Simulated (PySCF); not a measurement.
# Cyanoacetylene (C₃HN): electronic excitations at several levels of theory

Aim: compute the electronic excitations of Cyanoacetylene (C₃HN) (`C#CC#N`) at several levels, and see how far they spread and what each costs.

Computed with PySCF 2.14.0, with density-fitted response routines of our own, on a single molecule in the gas phase. Atoms count from 0, in the outputs and in this text.

**Experimental background.**

NIST CCCBDB Release 22 (SRD 101), experimental dipoles reports, for the gas: dipole moment 3.72 D.

Loos, Lipparini, Boggio-Pasqua, Scemama, Jacquemin (2019), arXiv:1912.04173, literature columns reports, for the gas: excitation to 1Sigma^-(pi->pi*) 4.77 eV; excitation to 1Delta(pi->pi*) 5.48 eV.

The results are compared with them further down.

### 1 Starting geometry

5 atoms, charge 0, multiplicity 1; geometry from: MMFF94s. The atoms were then displaced at random by about 0.03 Å, so the start is not that level's minimum.

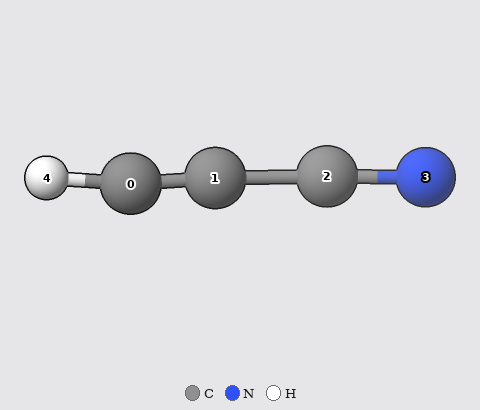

As it starts; carbon grey, nitrogen blue, hydrogen white, atoms numbered.

### 2 Relaxing the molecule at PBE0-D3(BJ)/def2-SVP

Job settings and geometry (Å):

```
{"job": {"xc": "PBE0", "basis": "def2-SVP", "d3": "d3bj", "grid": 1, "shake": 0.03, "kind": "geom"}, "charge": 0, "multiplicity": 1}
C     -1.283560    -0.257120     0.012170
C     -0.171820    -0.034350     0.016300
C      1.314650     0.177580     0.026550
N      2.624550     0.345570     0.064280
H     -2.408980    -0.342160    -0.052550
```

Run with:

```sh
$ OMP_NUM_THREADS=1 python probes_run.py task.json out
```

The driver reads the jobs from task.json and runs them one after another.

The log of the run:

```text
step   0  E = -169.16917822  max force = 0.288237
step   1  E = -169.22396839  max force = 0.146991
step   2  E = -169.23266591  max force = 0.140630
step   3  E = -169.23951434  max force = 0.030287
step   4  E = -169.24012099  max force = 0.004699
step   5  E = -169.24029725  max force = 0.005206
step   6  E = -169.24035107  max force = 0.003846
step   7  E = -169.24036368  max force = 0.000423
optimisation converged
```

Run time: 11 s. Hardware: 1 thread of Arm Neoverse N1, shared host; peak memory 0.28 GiB.

Step by step:

```tsv
step	energy from step 0 (eV)	largest force component (eV/Å)
0	0.0000	14.8217
1	-1.4909	7.5586
2	-1.7276	7.2315
3	-1.9139	1.5574
4	-1.9305	0.2416
5	-1.9352	0.2677
6	-1.9367	0.1978
7	-1.9371	0.0218
```

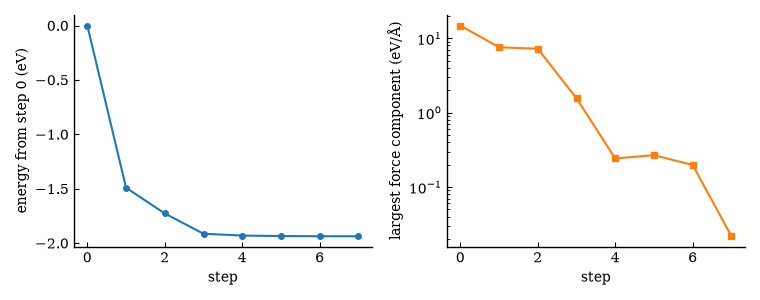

Energy and force, step by step.

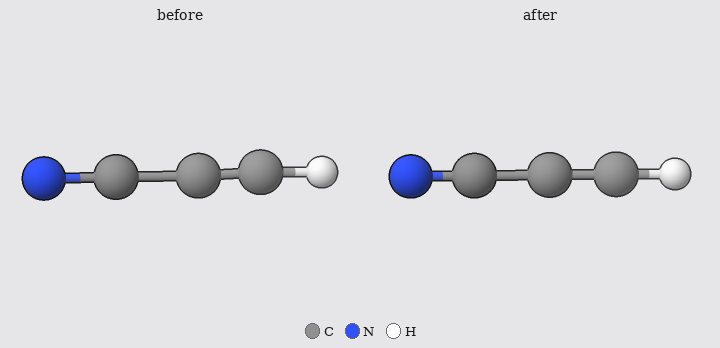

Before and after, at one scale.

Close pairs (by a distance rule), those that changed most:

```tsv
bond	before (Å)	after (Å)	change (Å)
C2–N3	1.321	1.162	-0.159
C1–C2	1.502	1.377	-0.125
C0–C1	1.134	1.213	+0.079
C0–H4	1.130	1.076	-0.054
```

The next job starts from the end point, and lists it.

```tsv
at the end point	value
point group (found at 0.08 Å tolerance)	Cinfv
rotational constants (GHz, main isotopes)	4.528, 4.528
dipole moment (D)	3.77
```

### 3 TDDFT and polarisability: PBE0/6-31G*

Job settings and geometry (Å):

```
{"job": {"kind": "uv", "xc": "PBE0", "basis": "6-31G*"}, "charge": 0, "multiplicity": 1}
C     -1.269756    -0.187801    -0.003602
C     -0.067199    -0.032291     0.010583
C      1.298596     0.140147     0.028935
N      2.450660     0.290448     0.045389
H     -2.337460    -0.320983    -0.014554
```

With the program's defaults for keys left out, this is: TDDFT PBE0/6-31G*, vertical, gas phase, core orbitals frozen in the response.

The log of the run:

```text
coarse grid: 4944 points
cycle   1  E = -169.3556796538  dE =  5.635e-01  |g| = 3.771e-01  |ddm| = 3.488e+00
cycle   2  E = -169.2371079490  dE =  1.186e-01  |g| = 8.085e-01  |ddm| = 1.906e+00
cycle   3  E = -169.3905335005  dE = -1.534e-01  |g| = 9.614e-02  |ddm| = 1.279e+00
cycle   4  E = -169.3927681261  dE = -2.235e-03  |g| = 3.048e-02  |ddm| = 1.086e-01
cycle   5  E = -169.3929932492  dE = -2.251e-04  |g| = 1.375e-02  |ddm| = 4.597e-02
cycle   6  E = -169.3930404993  dE = -4.725e-05  |g| = 5.183e-03  |ddm| = 1.453e-02
cycle   7  E = -169.3930469444  dE = -6.445e-06  |g| = 4.822e-04  |ddm| = 4.540e-03
final grid: 49992 points
cycle   8  E = -169.3603158518  dE = -1.208e-05  |g| = 2.827e-03  |ddm| = 1.564e-02
cycle   9  E = -169.3603160524  dE = -2.006e-07  |g| = 2.870e-03  |ddm| = 8.853e-03
cycle  10  E = -169.3603174685  dE = -1.416e-06  |g| = 1.664e-03  |ddm| = 5.048e-03
cycle  11  E = -169.3603181935  dE = -7.250e-07  |g| = 1.305e-04  |ddm| = 1.832e-03
cycle  12  E = -169.3603181961  dE = -2.659e-09  |g| = 8.831e-05  |ddm| = 2.146e-04
cycle  13  E = -169.3603181976  dE = -1.445e-09  |g| = 3.766e-05  |ddm| = 9.967e-05
cycle  14  E = -169.3603181980  dE = -3.710e-10  |g| = 4.780e-06  |ddm| = 3.428e-05
converged SCF energy = -169.3603181980

Static polarisability (au): isotropic 30.388, principal 13.515 13.515 64.134

Singlet excitations
state   eV       nm        f      main configurations
  1   5.2067    238.1   0.00000   H->L 0.50, H-1->L+1 0.50
  2   5.4857    226.0   0.00000   H-1->L 0.26, H->L+1 0.26, H-1->L+1 0.24
  3   5.4857    226.0   0.00000   H-1->L+1 0.26, H->L 0.26, H-1->L 0.24
  4   7.6578    161.9   0.00000   H-3->L 0.47, H-4->L+1 0.47
  5   7.9992    155.0   0.00004   H-3->L 0.35, H-4->L+1 0.35, H-3->L+1 0.14
  6   7.9992    155.0   0.00004   H-3->L+1 0.35, H-4->L 0.35, H-3->L 0.14
  7   8.0298    154.4   0.01711   H-2->L 0.99
  8   8.0299    154.4   0.01710   H-2->L+1 0.99
  9   9.1299    135.8   1.62083   H->L+1 0.47, H-1->L 0.47
 10   9.7452    127.2   0.06735   H-4->L 0.37, H-3->L+1 0.37, H-1->L+3 0.10

Triplet excitations (Tamm-Dancoff, eV): 4.0773 4.5533 4.5534 5.2388
```

Wall time 3.3 s (1 thread of Arm Neoverse N1, shared host); peak memory 0.3 GiB.

Frontier orbitals and where they lie:

```tsv
orbital	eV	atoms
HOMO−3	-11.26	C2 39 %, N3 27 %, C1 25 %
HOMO−2	-10.88	N3 87 %, C2 11 %
HOMO−1	-8.72	C0 38 %, N3 27 %, C1 26 %
HOMO	-8.72	C0 38 %, N3 27 %, C1 26 %
LUMO	-1.32	C0 36 %, N3 27 %, C1 19 %
LUMO+1	-1.32	C0 36 %, N3 27 %, C1 19 %
LUMO+2	2.63	H4 54 %, C0 33 %, C1 9 %
```

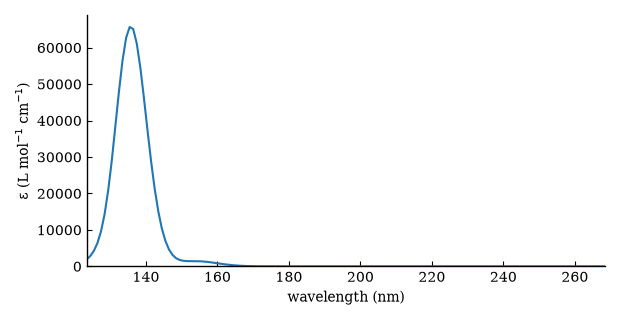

Absorption spectrum: each of the 10 states is a Gaussian band of 0.4 eV half-width at 1/e. Beyond the last state computed it falls off for lack of states.

Further results of this job:

```tsv
property	computed	measured
dipole moment (D)	3.86	3.72
polarisability (Å³)	4.50	–
HOMO–LUMO gap (eV)	7.40	–
−ε(HOMO) (eV)	8.72	–
```

Measured: gas; NIST CCCBDB Release 22 (SRD 101), experimental dipoles.

Measured excitation energies, for comparison:

```tsv
state	eV	kind
1Sigma^-(pi->pi*)	4.77	0-0 transition
1Delta(pi->pi*)	5.48	0-0 transition
```

Sources: gas; Loos, Lipparini, Boggio-Pasqua, Scemama, Jacquemin (2019), arXiv:1912.04173, literature columns.

### 4 TDDFT and polarisability: PBE0/def2-SVP

Job settings and geometry (Å):

```
{"job": {"kind": "uv", "xc": "PBE0", "basis": "def2-SVP"}, "charge": 0, "multiplicity": 1}
C     -1.269756    -0.187801    -0.003602
C     -0.067199    -0.032291     0.010583
C      1.298596     0.140147     0.028935
N      2.450660     0.290448     0.045389
H     -2.337460    -0.320983    -0.014554
```

Method: TDDFT PBE0/def2-SVP, vertical, gas phase, core orbitals frozen in the response.

The log of the run:

```text
coarse grid: 4944 points
cycle   1  E = -169.1766090441  dE =  5.274e-01  |g| = 3.786e-01  |ddm| = 3.088e+00
cycle   2  E = -169.0458624845  dE =  1.307e-01  |g| = 8.362e-01  |ddm| = 9.871e-01
cycle   3  E = -169.2120939976  dE = -1.662e-01  |g| = 8.317e-02  |ddm| = 6.296e-01
cycle   4  E = -169.2137038495  dE = -1.610e-03  |g| = 3.029e-02  |ddm| = 1.054e-01
cycle   5  E = -169.2139222840  dE = -2.184e-04  |g| = 1.450e-02  |ddm| = 3.968e-02
cycle   6  E = -169.2139771836  dE = -5.490e-05  |g| = 4.601e-03  |ddm| = 1.430e-02
cycle   7  E = -169.2139821894  dE = -5.006e-06  |g| = 4.630e-04  |ddm| = 4.204e-03
final grid: 49992 points
cycle   8  E = -169.2379239567  dE = -8.284e-06  |g| = 2.445e-03  |ddm| = 1.586e-02
cycle   9  E = -169.2379235313  dE =  4.254e-07  |g| = 2.935e-03  |ddm| = 7.017e-03
cycle  10  E = -169.2379250866  dE = -1.555e-06  |g| = 1.454e-03  |ddm| = 3.212e-03
cycle  11  E = -169.2379256233  dE = -5.367e-07  |g| = 1.189e-04  |ddm| = 1.252e-03
cycle  12  E = -169.2379256263  dE = -2.964e-09  |g| = 5.437e-05  |ddm| = 1.412e-04
cycle  13  E = -169.2379256267  dE = -4.491e-10  |g| = 3.081e-05  |ddm| = 5.901e-05
converged SCF energy = -169.2379256267

Static polarisability (au): isotropic 31.684, principal 15.397 15.397 64.259

Singlet excitations
state   eV       nm        f      main configurations
  1   5.2121    237.9   0.00000   H->L 0.49, H-1->L+1 0.49
  2   5.4817    226.2   0.00000   H-1->L+1 0.40, H->L 0.40, H-1->L 0.10
  3   5.4817    226.2   0.00000   H-1->L 0.40, H->L+1 0.40, H-1->L+1 0.10
  4   7.6655    161.7   0.00000   H-4->L 0.26, H-3->L+1 0.26, H-3->L 0.22
  5   7.8845    157.3   0.01661   H-2->L 0.99
  6   7.8846    157.2   0.01661   H-2->L+1 0.99
  7   7.9990    155.0   0.00000   H-4->L+1 0.29, H-3->L 0.29, H-3->L+1 0.20
  8   7.9990    155.0   0.00000   H-3->L+1 0.29, H-4->L 0.29, H-3->L 0.20
  9   9.1265    135.9   1.68180   H->L+1 0.47, H-1->L 0.47
 10   9.6115    129.0   0.00051   H-1->L+2 0.58, H->L+2 0.40

Triplet excitations (Tamm-Dancoff, eV): 4.0925 4.5629 4.5629 5.2442
```

It took 3.4 s on 1 thread of Arm Neoverse N1, shared host; peak memory 0.3 GiB.

In short: HOMO -8.94 eV, LUMO -1.54 eV; lowest singlet 5.21 eV.

### 5 Excited states and response: PBE0/def2-TZVP

Job settings and geometry (Å):

```
{"job": {"kind": "uv", "xc": "PBE0", "basis": "def2-TZVP"}, "charge": 0, "multiplicity": 1}
C     -1.269756    -0.187801    -0.003602
C     -0.067199    -0.032291     0.010583
C      1.298596     0.140147     0.028935
N      2.450660     0.290448     0.045389
H     -2.337460    -0.320983    -0.014554
```

Method: TDDFT PBE0/def2-TZVP, vertical, gas phase, core orbitals frozen in the response.

The log of the run:

```text
coarse grid: 4944 points
cycle   1  E = -169.3964369439  dE =  5.479e-01  |g| = 3.932e-01  |ddm| = 3.049e+00
cycle   2  E = -169.2752247897  dE =  1.212e-01  |g| = 8.308e-01  |ddm| = 2.037e+00
cycle   3  E = -169.4311323018  dE = -1.559e-01  |g| = 1.123e-01  |ddm| = 1.618e+00
cycle   4  E = -169.4339165735  dE = -2.784e-03  |g| = 3.684e-02  |ddm| = 1.263e-01
cycle   5  E = -169.4342328077  dE = -3.162e-04  |g| = 1.528e-02  |ddm| = 5.831e-02
cycle   6  E = -169.4342891081  dE = -5.630e-05  |g| = 6.308e-03  |ddm| = 1.463e-02
cycle   7  E = -169.4342982849  dE = -9.177e-06  |g| = 7.977e-04  |ddm| = 4.230e-03
final grid: 49992 points
cycle   8  E = -169.4270804015  dE = -1.848e-05  |g| = 3.218e-03  |ddm| = 1.064e-01
cycle   9  E = -169.4270784395  dE =  1.962e-06  |g| = 4.234e-03  |ddm| = 1.594e-02
cycle  10  E = -169.4270817450  dE = -3.305e-06  |g| = 1.883e-03  |ddm| = 8.254e-03
cycle  11  E = -169.4270826263  dE = -8.813e-07  |g| = 2.164e-04  |ddm| = 1.761e-03
cycle  12  E = -169.4270826339  dE = -7.620e-09  |g| = 1.396e-04  |ddm| = 2.737e-04
cycle  13  E = -169.4270826378  dE = -3.834e-09  |g| = 4.731e-05  |ddm| = 1.407e-04
cycle  14  E = -169.4270826383  dE = -5.686e-10  |g| = 6.440e-06  |ddm| = 4.246e-05
converged SCF energy = -169.4270826383

Static polarisability (au): isotropic 37.379, principal 21.280 21.280 69.577

Singlet excitations
state   eV       nm        f      main configurations
  1   5.1560    240.5   0.00000   H->L 0.49, H-1->L+1 0.49
  2   5.4040    229.4   0.00000   H-1->L+1 0.46, H->L 0.46
  3   5.4040    229.4   0.00000   H-1->L 0.46, H->L+1 0.46
  4   7.5910    163.3   0.00000   H-3->L 0.47, H-4->L+1 0.47
  5   7.9044    156.9   0.00003   H-3->L 0.41, H-4->L+1 0.41, H-3->L+1 0.08
  6   7.9044    156.9   0.00003   H-3->L+1 0.41, H-4->L 0.41, H-3->L 0.08
  7   7.9329    156.3   0.01427   H-2->L 0.99
  8   7.9329    156.3   0.01426   H-2->L+1 0.99
  9   8.7557    141.6   1.72378   H->L+1 0.47, H-1->L 0.47
 10   9.1560    135.4   0.00274   H->L+2 0.96

Triplet excitations (Tamm-Dancoff, eV): 4.0694 4.5141 4.5141 5.1874
```

Wall time 8.4 s (1 thread of Arm Neoverse N1, shared host); peak memory 0.45 GiB.

Key values: HOMO -9.00 eV, LUMO -1.69 eV; lowest singlet 5.16 eV.

(Continued in part 2 of 2.)
